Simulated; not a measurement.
# Geometry relaxation, with input and output: ZnO (part 1 of 2)

System: ZnO (P4₂/mnm, 8 atoms in the cell).
Method: DFT PBE, scalar-relativistic, plane waves, PAW, no spin polarisation.

The structure derives from a Materials Project entry. It belongs to a series of runs on one base structure; here: relaxed kmesh: [6, 6, 8] Gamma-centred. Figures and captions count atoms from 1; the log counts them from 0 in places.

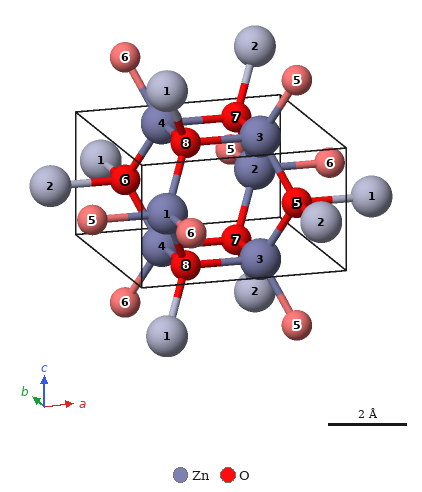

**Figure 1.** The starting structure (ball-and-stick view of the cell of the calculation, seen slightly off an axis; neighbours outside the cell are drawn fainter; atoms are numbered from 1 in the order of the input).

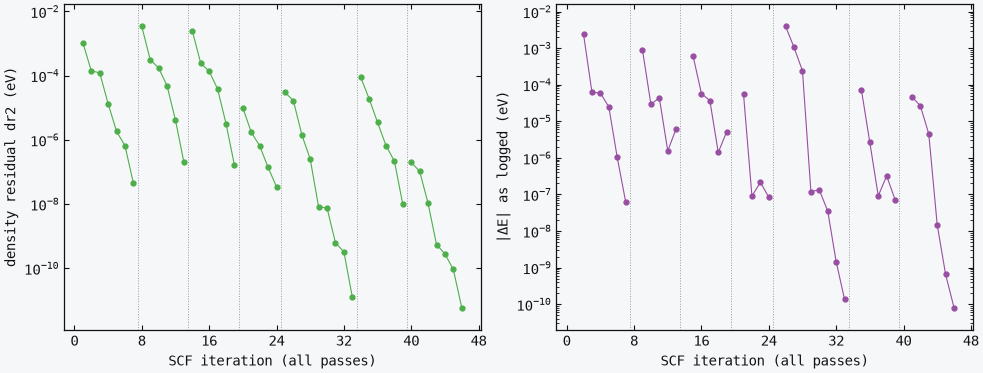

**Figure 2.** Convergence of the self-consistent field: density residual dr2 and size of the energy change against the SCF iteration. The dotted lines part the SCF passes of the relaxation: geometry steps, rejected trials and re-solves on a re-selected basis. The 7 passes take 5 to 9 iterations each, 46 in all.

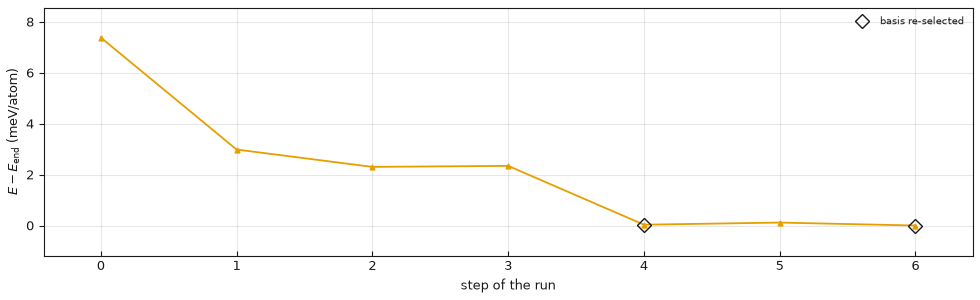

**Figure 3.** Progress of the relaxation, step by step (the first geometry is step 0 here and step 1 in the log).

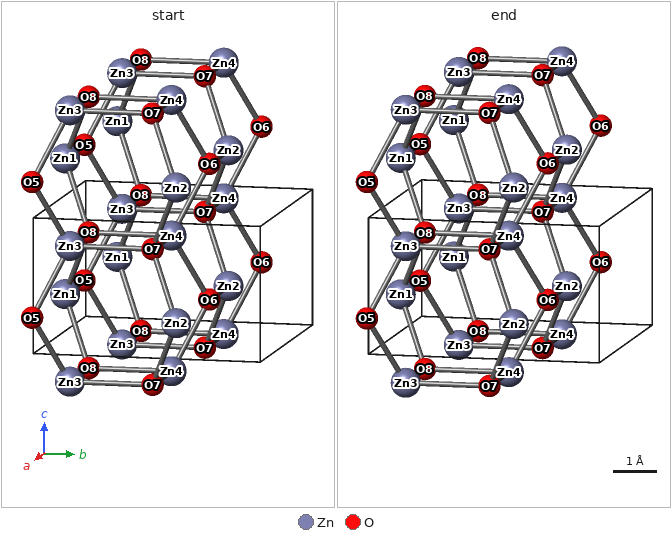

**Figure 4.** Before (left) and after (right) the relaxation, at one scale (ball-and-stick view of the cell of the calculation, repeated 2 × 1 × 2, seen at an oblique angle). The largest moves relative to the cell, 0.009 Å, are those of O5, O6, O7 and O8. Largest moves by element: O 0.009 Å, Zn 0.002 Å. The volume changes by +4.0 %, with a = b 5.518 → 5.609 Å (+1.7 %), c 3.259 → 3.279 Å (+0.6 %). Among the contacts that change: Zn1–O5 2.012 → 2.037 Å, Zn1–O8 1.941 → 1.966 Å. The space group stays P4_2/mnm (No. 136). Over 4 geometry steps the energy falls by 7.3 meV per atom. Largest force component: 0.025 eV/Å at the start, 0.0018 eV/Å at the end. The pressure goes from 5.01 to 0.02 GPa. 1 further SCF at an unchanged geometry re-selected the plane-wave basis for the new cell. The energy change given includes the shifts at the re-selections in mid-walk, which come without any move. A last SCF at the same geometry on a re-selected plane-wave basis shifts the energy by −0.1 meV per atom. (Atoms are counted from 1 in the order of the input.)

The input and output of the run follow.

Input
```yaml
crystal:
  lattice:
    - [5.51757007, 0.0, 0.0]
    - [0.0, 5.51757007, 0.0]
    - [0.0, 0.0, 3.25877877]
  atoms:
    - { symbol: Zn, position: [0.18197284, 0.18197284, 0.5] }
    - { symbol: Zn, position: [0.81802716, 0.81802716, 0.5] }
    - { symbol: Zn, position: [0.68197284, 0.31802716, 0.0] }
    - { symbol: Zn, position: [0.31802716, 0.68197284, 0.0] }
    - { symbol: O, position: [0.81724723, 0.18275277, 0.5] }
    - { symbol: O, position: [0.18275277, 0.81724723, 0.5] }
    - { symbol: O, position: [0.68275277, 0.68275277, 0.0] }
    - { symbol: O, position: [0.31724723, 0.31724723, 0.0] }
basis:
  ecutwfc: 420
kpoints:
  mp_grid: { grid: [6, 6, 8] }
hamiltonian:
  xc: pbe
scf:
  occupations: { method: gaussian, width: 0.02 }
output:
  forces: true
  stress: true
  eigenvalues: true
relax:
  adjacent_minimum: "off"
  f_tol: 0.01
  max_steps: 60
  cell: { stress_tol: 0.05 }
```

Launch command:
```bash
dft run input.yaml --threads 2 --pin off --max-ram 5120MiB --backend cpu --events-out ev --progress --plain --runs-dir out
```

The program's output
```
Engine: dft, x86_64-unknown-linux-gnu
Pseudopotentials: kind: paw
Pseudopotential: Zn, paw, valence charge 12, recommended cutoff 420 eV (normal), Zn.paw
Pseudopotential: O, paw, valence charge 6, recommended cutoff 420 eV (normal), O.paw
Functional definition: PBE
  parameter kappa = 0.804
  parameter beta = 0.06672455060314922
  exchange = pbe_x(kappa = kappa, mu = beta*pi^2/3)
  correlation = pbe_c(beta = beta)
Crystal: 8 atoms, lattice volume = 99.209 Å³
Basis set: ecut = 420 eV, 1967 PW (Γ), exchange–correlation on 80×80×48 points (8 copies of the dense FFT grid, shifted against one another)
Bands: 44, of which v1, the nominal top of the filled ones, is band 36 counted from 1 (35 counted from 0)
Symmetry: 16 space group operations
Space group: P42/mnm (ITA 136), of the structure as read, at distance tolerance 4.6e-5 Å
k-points: 50 of 288
Non-local potential: Zn, projectors of the file, l = 0: 2, l = 1: 2, l = 2: 3, l = 3: 1
Non-local potential: O, projectors of the file, l = 0: 2, l = 1: 2, l = 2: 1
PAW form: soft (Blöchl's): semilocal exchange-correlation on the pseudo side does not see the compensation charge
PAW one-centre angular grid: Zn, 590 points (default); XC on 64 Gauss nodes
PAW one-centre angular grid: O, 110 points (default); XC on 64 Gauss nodes
Initial density: superposition of atomic densities (neutral atoms: chi_scale 0, normalization atom), corrected by the library's trained network
Initial wavefunctions: pseudopotential atomic-orbital guess
Functional: x = pbe(κ = 0.804, μ = 0.2195149727645171), c = pbe(β = 0.06672455060314922)
SCF iter   1: F=—  HF=-15547.143558 eV  |F-HF|=—  |Δ(HF+E_count)|=         —  Δρ=1.43e-3  dr2=1.06e-3  ethr=1.77e-3  ⟨swp⟩=6.3  Hψ=8489  notcnv=0  defer=1
preconditioner: auto → Resta (q_TF=auto, 2.586 Å⁻¹)  ε∞=7.3  [insulator: Δε(μ)=0.821 eV  Ē_g=12.604 eV  σ=0.020 eV  W_gap=1.00  n_scr=38 (ndim 8)  ℏωp=31.6 eV  f_vac=0.068  D(μ)=0.00/eV (n_scr^D=0)  ε∞_Penn≈7.3]
SCF iter   2: F=—  HF=-15547.145951 eV  |F-HF|=—  |Δ(HF+E_count)|=   2.39e-3  Δρ=5.72e-4  dr2=1.40e-4  ethr=1.47e-6  ⟨swp⟩=2.6  Hψ=4733  notcnv=0  defer=90
SCF iter   3: F=—  HF=-15547.146013 eV  |F-HF|=—  |Δ(HF+E_count)|=   6.18e-5  Δρ=4.09e-4  dr2=1.22e-4  ethr=1.94e-7  ⟨swp⟩=2.0  Hψ=3661  notcnv=0  defer=90
SCF iter   4: F=—  HF=-15547.146072 eV  |F-HF|=—  |Δ(HF+E_count)|=   5.93e-5  Δρ=1.25e-4  dr2=1.33e-5  ethr=1.69e-7  ⟨swp⟩=2.2  Hψ=3660  notcnv=0  defer=90
SCF iter   5: F=—  HF=-15547.146097 eV  |F-HF|=—  |Δ(HF+E_count)|=   2.48e-5  Δρ=4.36e-5  dr2=1.83e-6  ethr=1.85e-8  ⟨swp⟩=2.0  Hψ=3588  notcnv=0  defer=90
SCF iter   6: F=—  HF=-15547.146098 eV  |F-HF|=—  |Δ(HF+E_count)|=   1.03e-6  Δρ=2.76e-5  dr2=6.53e-7  ethr=2.54e-9  ⟨swp⟩=2.0  Hψ=3797  notcnv=0  defer=90
SCF iter   7: F=-15547.146098 eV  HF=-15547.146098 eV  |F-HF|=2.34e-8  |Δ(HF+E_count)|=   6.31e-8  Δρ=6.69e-6  dr2=4.46e-8  ethr=1.39e-10  ⟨swp⟩=6.3  Hψ=9908  notcnv=0
SCF 1 converged in 7 iterations: F = -15547.146098 eV  dr2 = 4.46e-8
  greatest PAW one-centre occupation: 0.987 electrons in one spin orbital (limit 2), on the Zn atom at site 3 (counted from 0), in its partial waves of l = 2
relax step   1: F+E_penalty+E_count = -15547.14609807 eV  Δ(F+E_penalty+E_count) = +0.000e0 eV  max|allowed force component| = 2.505e-2 eV/Å  Δτ_max = 0.0000 Å  P = +5.006 GPa  Ω = 99.209 Å³  (7 SCF iters, dr2 threshold 1.00e-7 eV, accepted)
Crystal: 8 atoms, lattice volume = 101.138 Å³
Basis set: ecut = 420 eV, 1999 PW (Γ), exchange–correlation on 80×80×48 points (8 copies of the dense FFT grid, shifted against one another)
Initial density: handed on by an earlier stage of this run
Initial wavefunctions: those handed on with the density
iter 1 solved again at ethr=4.81e-6 eV; its pass at ethr=3.10e-3 eV (dr2=3.46e-3 eV) is discarded
SCF iter   1: F=—  HF=-15547.182140 eV  |F-HF|=—  |Δ(HF+E_count)|=         —  Δρ=1.98e-3  dr2=3.39e-3  ethr=4.81e-6  ⟨swp⟩=2.5  Hψ=9697  notcnv=0
preconditioner: auto → Resta (q_TF=auto, 2.578 Å⁻¹)  ε∞=7.3  [insulator: Δε(μ)=0.769 eV  Ē_g=12.448 eV  σ=0.020 eV  W_gap=1.00  n_scr=38 (ndim 8)  ℏωp=31.3 eV  f_vac=0.078  D(μ)=0.00/eV (n_scr^D=0)  ε∞_Penn≈7.3]
SCF iter   2: F=—  HF=-15547.181253 eV  |F-HF|=—  |Δ(HF+E_count)|=   8.88e-4  Δρ=6.05e-4  dr2=3.11e-4  ethr=4.71e-6  ⟨swp⟩=2.0  Hψ=4173  notcnv=0
SCF iter   3: F=—  HF=-15547.181223 eV  |F-HF|=—  |Δ(HF+E_count)|=   2.93e-5  Δρ=3.67e-4  dr2=1.73e-4  ethr=4.31e-7  ⟨swp⟩=3.0  Hψ=4194  notcnv=0
SCF iter   4: F=—  HF=-15547.181267 eV  |F-HF|=—  |Δ(HF+E_count)|=   4.38e-5  Δρ=2.60e-4  dr2=4.80e-5  ethr=2.40e-7  ⟨swp⟩=2.1  Hψ=3774  notcnv=0
SCF iter   5: F=—  HF=-15547.181269 eV  |F-HF|=—  |Δ(HF+E_count)|=   1.55e-6  Δρ=7.38e-5  dr2=4.06e-6  ethr=6.67e-8  ⟨swp⟩=2.0  Hψ=3800  notcnv=0
SCF iter   6: F=-15547.181275 eV  HF=-15547.181275 eV  |F-HF|=5.14e-7  |Δ(HF+E_count)|=   6.28e-6  Δρ=1.43e-5  dr2=1.99e-7  ethr=1.11e-9  ⟨swp⟩=6.2  Hψ=9865  notcnv=0
SCF 2 converged in 6 iterations: F = -15547.181275 eV  dr2 = 1.99e-7
  greatest PAW one-centre occupation: 0.987 electrons in one spin orbital (limit 2), on the Zn atom at site 1 (counted from 0), in its partial waves of l = 2
relax step   2: F+E_penalty+E_count = -15547.18127534 eV  Δ(F+E_penalty+E_count) = -3.518e-2 eV  max|allowed force component| = 8.014e-3 eV/Å  Δτ_max = 0.0028 Å  P = +2.284 GPa  Ω = 101.138 Å³  energy of the carried Pulay correction = -8.176e-3 eV  (6 SCF iters, dr2 threshold 8.00e-7 eV, accepted)
Crystal: 8 atoms, lattice volume = 102.825 Å³
Basis set: ecut = 420 eV, 2015 PW (Γ), exchange–correlation on 80×80×48 points (8 copies of the dense FFT grid, shifted against one another)
iter 1 solved again at ethr=3.54e-6 eV; its pass at ethr=3.10e-3 eV (dr2=2.55e-3 eV) is discarded
SCF iter   1: F=—  HF=-15547.187358 eV  |F-HF|=—  |Δ(HF+E_count)|=         —  Δρ=1.68e-3  dr2=2.46e-3  ethr=3.54e-6  ⟨swp⟩=2.6  Hψ=10875  notcnv=0
preconditioner: auto → Resta (q_TF=auto, 2.571 Å⁻¹)  ε∞=7.3  [insulator: Δε(μ)=0.750 eV  Ē_g=12.343 eV  σ=0.020 eV  W_gap=1.00  n_scr=38 (ndim 8)  ℏωp=31.1 eV  f_vac=0.081  D(μ)=0.00/eV (n_scr^D=0)  ε∞_Penn≈7.3]
SCF iter   2: F=—  HF=-15547.186736 eV  |F-HF|=—  |Δ(HF+E_count)|=   6.22e-4  Δρ=5.38e-4  dr2=2.42e-4  ethr=3.42e-6  ⟨swp⟩=2.0  Hψ=3945  notcnv=0
SCF iter   3: F=—  HF=-15547.186679 eV  |F-HF|=—  |Δ(HF+E_count)|=   5.75e-5  Δρ=3.28e-4  dr2=1.37e-4  ethr=3.36e-7  ⟨swp⟩=2.9  Hψ=4204  notcnv=0
SCF iter   4: F=—  HF=-15547.186716 eV  |F-HF|=—  |Δ(HF+E_count)|=   3.70e-5  Δρ=2.28e-4  dr2=3.84e-5  ethr=1.91e-7  ⟨swp⟩=2.1  Hψ=3775  notcnv=0
SCF iter   5: F=—  HF=-15547.186717 eV  |F-HF|=—  |Δ(HF+E_count)|=   1.41e-6  Δρ=6.50e-5  dr2=3.20e-6  ethr=5.33e-8  ⟨swp⟩=2.0  Hψ=3800  notcnv=0
SCF iter   6: F=-15547.186723 eV  HF=-15547.186722 eV  |F-HF|=4.15e-7  |Δ(HF+E_count)|=   5.20e-6  Δρ=1.29e-5  dr2=1.62e-7  ethr=1.11e-9  ⟨swp⟩=6.3  Hψ=9901  notcnv=0
SCF 3 converged in 6 iterations: F = -15547.186723 eV  dr2 = 1.62e-7
relax step   3: F+E_penalty+E_count = -15547.18672259 eV  Δ(F+E_penalty+E_count) = -5.447e-3 eV  max|allowed force component| = 6.371e-3 eV/Å  Δτ_max = 0.0044 Å  P = +0.101 GPa  Ω = 102.825 Å³  energy of the carried Pulay correction = -1.520e-2 eV  (6 SCF iters, dr2 threshold 8.00e-7 eV, accepted)
Crystal: 8 atoms, lattice volume = 102.914 Å³
iter 1 solved again at ethr=1.45e-8 eV; its pass at ethr=3.10e-3 eV (dr2=1.05e-5 eV) is discarded
SCF iter   1: F=—  HF=-15547.186458 eV  |F-HF|=—  |Δ(HF+E_count)|=         —  Δρ=1.20e-4  dr2=9.86e-6  ethr=1.45e-8  ⟨swp⟩=2.1  Hψ=9519  notcnv=0
preconditioner: auto → Resta (q_TF=auto, 2.571 Å⁻¹)  ε∞=7.3  [insulator: Δε(μ)=0.763 eV  Ē_g=12.353 eV  σ=0.020 eV  W_gap=1.00  n_scr=38 (ndim 8)  ℏωp=31.1 eV  f_vac=0.078  D(μ)=0.00/eV (n_scr^D=0)  ε∞_Penn≈7.3]
SCF iter   2: F=—  HF=-15547.186402 eV  |F-HF|=—  |Δ(HF+E_count)|=   5.51e-5  Δρ=5.15e-5  dr2=1.72e-6  ethr=1.37e-8  ⟨swp⟩=2.0  Hψ=3771  notcnv=0
SCF iter   3: F=—  HF=-15547.186403 eV  |F-HF|=—  |Δ(HF+E_count)|=   8.96e-8  Δρ=2.34e-5  dr2=6.47e-7  ethr=2.39e-9  ⟨swp⟩=2.0  Hψ=3345  notcnv=0
SCF iter   4: F=—  HF=-15547.186403 eV  |F-HF|=—  |Δ(HF+E_count)|=   2.15e-7  Δρ=1.16e-5  dr2=1.37e-7  ethr=8.98e-10  ⟨swp⟩=2.0  Hψ=3725  notcnv=0
SCF iter   5: F=-15547.186403 eV  HF=-15547.186403 eV  |F-HF|=2.19e-8  |Δ(HF+E_count)|=   8.41e-8  Δρ=5.81e-6  dr2=3.42e-8  ethr=5.75e-11  ⟨swp⟩=4.6  Hψ=7900  notcnv=0
SCF 4 converged in 5 iterations: F = -15547.186403 eV  dr2 = 3.42e-8
relax step   4: F+E_penalty+E_count = -15547.18640289 eV  Δ(F+E_penalty+E_count) = +3.197e-4 eV  max|allowed force component| = 4.283e-3 eV/Å  Δτ_max = 0.0004 Å  P = -0.004 GPa  Ω = 102.914 Å³  energy of the carried Pulay correction = -1.557e-2 eV  (5 SCF iters, dr2 threshold 4.14e-8 eV, accepted)
Initial wavefunctions: pseudopotential atomic-orbital guess (no wavefunctions were taken with the density)
iter 1 solved again at ethr=1.88e-7 eV; its pass at ethr=3.10e-3 eV (dr2=1.35e-4 eV) is discarded
SCF iter   1: F=—  HF=-15547.199676 eV  |F-HF|=—  |Δ(HF+E_count)|=         —  Δρ=6.14e-4  dr2=2.99e-5  ethr=1.88e-7  ⟨swp⟩=3.0  Hψ=14308  notcnv=0
preconditioner: auto → Resta (q_TF=auto, 2.571 Å⁻¹)  ε∞=7.3  [insulator: Δε(μ)=0.766 eV  Ē_g=12.355 eV  σ=0.020 eV  W_gap=1.00  n_scr=38 (ndim 8)  ℏωp=31.1 eV  f_vac=0.078  D(μ)=0.00/eV (n_scr^D=0)  ε∞_Penn≈7.3]
SCF iter   2: F=—  HF=-15547.203596 eV  |F-HF|=—  |Δ(HF+E_count)|=   3.92e-3  Δρ=3.25e-4  dr2=1.67e-5  ethr=4.16e-8  ⟨swp⟩=2.0  Hψ=4095  notcnv=0
SCF iter   3: F=—  HF=-15547.204643 eV  |F-HF|=—  |Δ(HF+E_count)|=   1.05e-3  Δρ=1.37e-4  dr2=1.44e-6  ethr=2.31e-8  ⟨swp⟩=2.2  Hψ=3633  notcnv=0
SCF iter   4: F=—  HF=-15547.204883 eV  |F-HF|=—  |Δ(HF+E_count)|=   2.40e-4  Δρ=2.09e-5  dr2=2.51e-7  ethr=2.00e-9  ⟨swp⟩=2.0  Hψ=4000  notcnv=0
SCF iter   5: F=—  HF=-15547.204882 eV  |F-HF|=—  |Δ(HF+E_count)|=   1.20e-7  Δρ=5.24e-6  dr2=8.05e-9  ethr=3.48e-10  ⟨swp⟩=2.0  Hψ=3800  notcnv=0
SCF iter   6: F=—  HF=-15547.204883 eV  |F-HF|=—  |Δ(HF+E_count)|=   1.33e-7  Δρ=3.19e-6  dr2=7.53e-9  ethr=1.12e-11  ⟨swp⟩=2.0  Hψ=4000  notcnv=0
SCF iter   7: F=—  HF=-15547.204883 eV  |F-HF|=—  |Δ(HF+E_count)|=   3.53e-8  Δρ=6.41e-7  dr2=6.15e-10  ethr=1.05e-11  ⟨swp⟩=2.9  Hψ=4038  notcnv=0
SCF iter   8: F=—  HF=-15547.204883 eV  |F-HF|=—  |Δ(HF+E_count)|=   1.46e-9  Δρ=4.79e-7  dr2=3.23e-10  ethr=1.00e-12  ⟨swp⟩=2.3  Hψ=3677  notcnv=0
SCF iter   9: F=-15547.204883 eV  HF=-15547.204883 eV  |F-HF|=9.09e-12  |Δ(HF+E_count)|=  1.35e-10  Δρ=9.41e-8  dr2=1.26e-11  ethr=1.00e-12  ⟨swp⟩=2.8  Hψ=8880  notcnv=0
SCF 5 converged in 9 iterations: F = -15547.204883 eV  dr2 = 1.26e-11
```

Cost: the PBE cell relaxation behind this (8 atoms in its input) needed 63 s on 2 threads of Intel Xeon at 2.7 GHz, with a peak memory of 0.54 GiB. The host was shared, so the time is rough. The program was a development build.
